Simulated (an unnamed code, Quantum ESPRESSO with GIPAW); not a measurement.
# Shieldings and field gradients in LiH3O2, part 2 of 2

The task is to compute NMR shifts of LiH3O2 site by site and to simulate its spectra.

Quantum ESPRESSO with GIPAW; PBEsol.

So far. Step 3 (Magnetic response): In this run the largest span is that of O(2) (site symmetry 2), with principal values 201.8, 228.9 and 273.2 ppm. On H(1) the most shielded direction lies 4° off its short bond to O.

**4. Quadrupolar couplings**

Level of this step: DFT, PBEsol, plane-wave PAW, default files, scalar-relativistic, field gradients (unnamed code).

7Li, 2H and 17O have a quadrupole moment, which couples to the field gradient and broadens the lines. The gradient is a property of the ground-state density and needs no response; it is taken from a second code that counts the whole PAW charge. C_Q = eQV_zz/h, with Q = -0.0401 barn for 7Li, 0.00285783 barn for 2H, -0.02558 barn for 17O.

This step: DFT, PBEsol, plane-wave PAW, default files (PAW set soft_2), scalar-relativistic, field gradients (unnamed code), on the same atoms.

Input file input.yaml:

```yaml
crystal:
  lattice:
    - [3.685, -4.13, 0.0]
    - [3.685, 4.13, 0.0]
    - [-1.1067247285, 0.0, 2.9918657014]
  atoms:
    - { symbol: O, position: [0.7172498865, 0.7172498865, 0.6183225729] }
    - { symbol: O, position: [0.2827501135, 0.2827501135, 0.3816774271] }
    - { symbol: O, position: [0.2056790053, 0.7943209947, 0.0] }
    - { symbol: O, position: [0.7943209947, 0.2056790053, 0.0] }
    - { symbol: Li, position: [0.3445940874, 0.6554059126, 0.5] }
    - { symbol: Li, position: [0.6554059126, 0.3445940874, 0.5] }
    - { symbol: H, position: [0.7366797989, 0.7366797989, 0.3292087269] }
    - { symbol: H, position: [0.2633202011, 0.2633202011, 0.6707912731] }
    - { symbol: H, position: [0.2439793439, 0.9858526851, 0.1409130405] }
    - { symbol: H, position: [0.0141473149, 0.7560206561, 0.8590869595] }
    - { symbol: H, position: [0.7560206561, 0.0141473149, 0.8590869595] }
    - { symbol: H, position: [0.9858526851, 0.2439793439, 0.1409130405] }
kpoints:
  mp_grid: { grid: [4, 4, 6] }
scf:
  occupations: { method: fixed }
hamiltonian:
  xc: pbesol
  pseudopotentials: { kind: paw, frozen_core: stored }
output:
  forces: false
  stress: false
  efg:
    quadrupole_moments_barn: { O: -0.02558, Li: -0.0401, H: 0.00285783 }
  write_density: true
  write_potential: true
  elf: true
  volumetric_format: npy
```

The run is started by

```console
> dft run input.yaml --threads 4 --pin off --max-ram 8192MiB --backend cpu --events-out ev --progress --plain --runs-dir out
```

The program printed:

```text
[... set-up, SCF cycles and energies left out ...]
--- PAW observables at the nuclei: V_zz in 10²¹ V/m², potentials from the cell's mean, atoms counted from 1 ---
  atom   1  O  V_zz =   +12.411425   η = 0.0171   by run symmetry: allowed   C_q = -7.6767 MHz
  atom   2  O  V_zz =   +12.411425   η = 0.0171   by run symmetry: allowed   C_q = -7.6767 MHz
  atom   3  O  V_zz =   -10.570517   η = 0.8327   by run symmetry: allowed   C_q = +6.5381 MHz
  atom   4  O  V_zz =   -10.570517   η = 0.8327   by run symmetry: allowed   C_q = +6.5381 MHz
  atom   5  Li V_zz =    -0.064172   η = 0.6014   by run symmetry: allowed   C_q = +0.0622 MHz
  atom   6  Li V_zz =    -0.064172   η = 0.6014   by run symmetry: allowed   C_q = +0.0622 MHz
  atom   7  H  V_zz =    +4.003197   η = 0.0071   by run symmetry: allowed   C_q = +0.2766 MHz
  atom   8  H  V_zz =    +4.003197   η = 0.0071   by run symmetry: allowed   C_q = +0.2766 MHz
  atom   9  H  V_zz =    +2.151186   η = 0.1233   by run symmetry: allowed   C_q = +0.1487 MHz
  atom  10  H  V_zz =    +2.151186   η = 0.1233   by run symmetry: allowed   C_q = +0.1487 MHz
  atom  11  H  V_zz =    +2.151186   η = 0.1233   by run symmetry: allowed   C_q = +0.1487 MHz
  atom  12  H  V_zz =    +2.151186   η = 0.1233   by run symmetry: allowed   C_q = +0.1487 MHz
--- Band table (eV; the first three rows and the last of 34) ---
  k-point 0: bands = ["-41.2531", "-41.2282", "-18.5429", "-18.0319", "-16.9972", "-16.6813", "-6.5337", "-6.0511", "-4.3558", "-3.5813", "-3.1948", "-3.0621", "-0.7471", "-0.7120", "-0.6350", "-0.3439", "-0.3196", "-0.1861", "4.7642", "7.5094", "9.0221", "9.7745", "10.5371", "10.9334", "11.8519", "12.2699", "12.9875", "13.1484", "14.5389", "14.8471"]
  k-point 1: bands = ["-41.2513", "-41.2266", "-18.4769", "-18.0116", "-16.9522", "-16.6311", "-6.4057", "-6.0767", "-4.2685", "-3.6520", "-3.5963", "-3.5125", "-1.0534", "-1.0338", "-0.6758", "-0.5465", "-0.2603", "-0.2582", "5.6103", "8.2617", "9.5133", "9.6841", "10.6166", "11.6945", "11.9198", "12.5407", "12.5717", "13.3443", "14.1984", "14.3370"]
  k-point 2: bands = ["-41.2478", "-41.2234", "-18.3399", "-17.9703", "-16.8503", "-16.5375", "-6.1318", "-6.1267", "-4.6569", "-4.4768", "-3.9039", "-3.3642", "-1.6067", "-1.5559", "-0.8184", "-0.8167", "-0.3320", "-0.2950", "7.3217", "9.3468", "9.7818", "10.1312", "11.0173", "11.5911", "11.7988", "12.6126", "13.0237", "13.2924", "13.8804", "14.2182"]
  k-point 33: bands = ["-41.2459", "-41.2220", "-18.2995", "-17.9640", "-16.7764", "-16.4283", "-6.4300", "-6.0607", "-5.5315", "-4.6231", "-3.3986", "-3.3809", "-1.8502", "-1.7677", "-0.7888", "-0.5175", "-0.1818", "0.0040", "7.7961", "8.6953", "9.0499", "9.2441", "11.0197", "11.3851", "12.0269", "12.6122", "12.7533", "13.1723", "14.4877", "14.6023"]

[the lines on potentials at the nuclei are left out]
```

Elapsed: 2.1 s, on 4 threads of Arm Neoverse V2, shared host; peak memory 0.4 GiB; 5.2 s of CPU time.

Among nuclei of half-integer spin the second-order effect is largest for 17O on O(1) (spin 5/2, C_Q -7.68 MHz): at 9.4 T it moves the centre of gravity of the MAS line by -120 ppm from δ_iso, and by a quarter of that at twice the field, by δ_Q = −(3/40)(C_Q/ν0)²(1 + η²/3)[I(I+1) − 3/4]/[I²(2I−1)²] × 10⁶ ppm with ν0 = 54.3 MHz.

**5. Sites, surroundings and shifts**

Spectra are read against a reference compound, and shifts rise as shieldings fall. A slope other than one corrects for the functional's tendency to overstate or understate differences of shielding. For ¹H and ⁷Li, with little paramagnetic shielding, slope and scatter come mostly from geometry, vibration and the shape term.

Shifts follow from reference lines fitted to measured solids with this functional and these files. 7Li: δ = (87.45 − σ), zero at aqueous Li+, fitted to 8 measured values, from Li2CO3, Li2O, Li2S, Li2Si2O5, LiBr, LiCl, LiF and LiPF6, with a scatter of 0.96 ppm r.m.s., with σ taken with the shape term of a sphere (7.0 ppm here); 1H: δ = (29.71 − σ) / 1.204, zero at TMS, fitted to 11 measured values, from Ca(BH4)2, Ca(OH)2, CsH2PO4, LiBH4, LiH, MgH2, NaH, NaOH and NH4H2PO4, with a scatter of 0.61 ppm r.m.s., with σ taken with the shape term of a sphere (7.0 ppm here). Kinds of site that fitted badly were split off after the misses were seen, so the scatter is that of the points kept.

Covalently bonded atoms count as neighbours within 1.18 times the sum of their radii. Otherwise a cation's neighbours lie within 1.2 times its shortest bond (1.3 for large cations, each anion's radius taken off where they differ), and an anion's are the cations that count it.

| site | atom no. | atoms in cell | surroundings | bonds (Å) | δ_iso (ppm) | C_Q (MHz) | η_Q |
| --- | --- | --- | --- | --- | --- | --- | --- |
| O(1) | 1 | 2 | hydroxyl; 3 neighbours | 0.98 to 1.98 | - | -7.68 | 0.02 |
| O(2) | 3 | 2 | water; 4 neighbours | 1.03 to 1.96 | - | 6.54 | 0.83 |
| Li | 5 | 2 | LiO4 | 1.96 to 1.98 | 1.21 | 0.062 | 0.60 |
| H(1) | 7 | 2 | bound to O, H bond to O at 2.22 Å | 0.981 | 0.66 | 0.277 | 0.01 |
| H(2) | 9 | 4 | bound to O, H bond to O at 1.61 Å | 1.027 | 8.33 | 0.149 | 0.12 |

By surroundings the O shieldings are hydroxyl: 228.9; water: 234.7 ppm. The 2 H sites spread over 9.23 ppm in shielding, from H(2) (least shielded) to H(1).

Simulated spectrum, 7Li fast MAS, 9.4 T (155.6 MHz), central transition to second order, lines broadened by 0.5 ppm; rigid lattice, with dipolar and J couplings and satellite transitions left out: a single narrow line at 1.21 ppm.

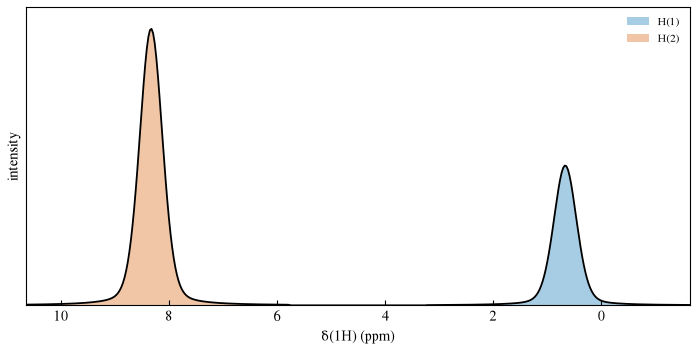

Simulated spectrum: 1H MAS at 30 kHz, 11.7 T (498.2 MHz), lines broadened by 0.5 ppm; rigid lattice, with dipolar and J couplings left out. Lines over 1.5 % of the strongest (ppm: area): 8.33: 1.00, 0.66: 0.51.

At this broadening the 2 isotropic lines are resolved; in a real sample the residual dipolar coupling among these abundant spins may hide that.

**6. Other settings and structures**

Each row names what was changed: the structure as given shows what the relaxation did.

Changes of σ_iso (ppm) against the run above (PBEsol, cutoffs 55 and 330 Ry, mesh 4×4×6).

| run | f-sum miss | O(1) | O(2) | Li | H(1) | H(2) |
| --- | --- | --- | --- | --- | --- | --- |
| structure as given | 0.0037 | -34.1 | -59.6 | +0.06 | +2.22 | +1.42 |

**7. What came out**

| Item | Value |
| --- | --- |
| 7Li shift | 1.21 ppm |
| 7Li size of C_Q | 0.062 MHz |
| 1H shift | 8.33, 0.66 ppm |
| 2H size of C_Q | 0.149, 0.277 MHz |
| 17O shielding without shape term | 228.9, 234.7 ppm |
| 17O size of C_Q | 7.68, 6.54 MHz |

What this shows: 7Li has one site (LiO4), with isotropic shift 1.21 ppm and C_Q 0.06 MHz. 1H has 2 sites, in the ratio 2:1: H(2) (bound to O, H bond to O at 1.61 Å) at a shift of 8.33 and H(1) (bound to O, H bond to O at 2.22 Å) at a shift of 0.66 ppm. A finer mesh and a higher cutoff were not carried through on these files. Hydrogen's values are less sure: spans of ¹H carry errors of some ppm on PAW files, the bulk susceptibility matters on its narrow scale, and it is treated as a fixed classical nucleus at 0 K. In PBE checks against another PAW code, field gradients made this way came out (cores as stored) 4 to 9 % larger on O (three silicas and corundum) and 6 % smaller on Al (corundum alone). Groups such as H2O often reorient fast at room temperature, which averages anisotropies and couplings that this rigid-lattice calculation keeps whole. This build of gipaw.x prints that it is not audited and that its numbers are no references by themselves. It also reports spline_ps as false although the input sets it; why was not traced. The field gradients use PAW files made for PBE. pw.x warned of eigenvalues not converged in some cycles of 1 ground-state run, which then met the threshold.

[Banner, clock, file and message-heading lines were taken out of the pw.x and gipaw.x logs.]

[Logs are printed without paths, hosts, clocks, repeated set-up lines and the standing remarks that a program may print on its own settings, such as how far it seeks lower states.]

[Hosts, paths, dates, database ids (printed as entryN), source tags and the programs' standing remarks are cut or masked in the printed files.]

[Where no reference line passes its bar on scatter, no shift is given, so a measured shift of this compound may stand uncompared.]

[This study's Quantum ESPRESSO runs used a patched development version (8.0dev).]
